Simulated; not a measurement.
```
CELL_PARAMETERS angstrom
2.77759 0.00000 0.00000
-1.38879 2.40546 0.00000
0.00000 0.00000 4.80860
ATOMIC_POSITIONS crystal
Ag 0.00000 0.00000 0.50000
Rh 0.66667 0.33333 0.00000
```

Space group P-6m2; a structure from a database of computed crystals, not necessarily the ambient phase; computed pressure about −2 GPa in this cell.

All numbers below come from Kohn-Sham DFT of a periodic cell, PBE, built-in PAW.

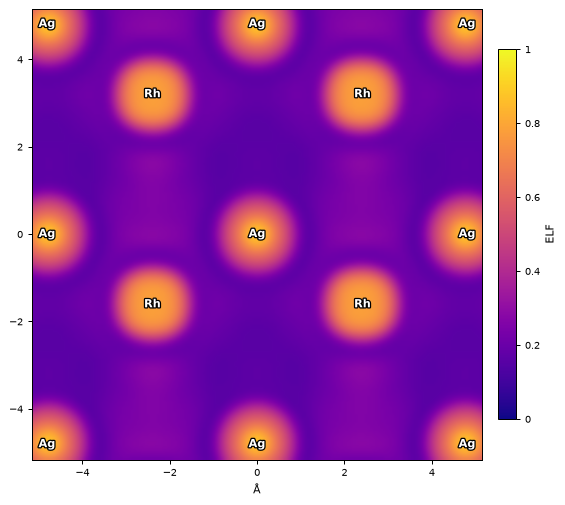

AgRh. ELF on the (110) plane of the conventional cell.

Interpret the plot.

- Atoms in the plane: Ag and Rh.
- Ag–Rh (2.89 Å): the ELF is about 0.20 at the midpoint: no localised pair shows between them.
- The features right at Ag and Rh lie inside the PAW spheres, where the map follows smoothed inner orbitals and isn't to be read closely.

Does the calculation give a band gap?

It is metallic or semimetallic at this level of theory: no gap opens.

The PBE single point behind this (2 atoms in its input) took 2.1 s of wall time on 2 threads of Arm Neoverse V2, with a peak memory of 0.31 GiB. The host was shared, and the program was a development build.
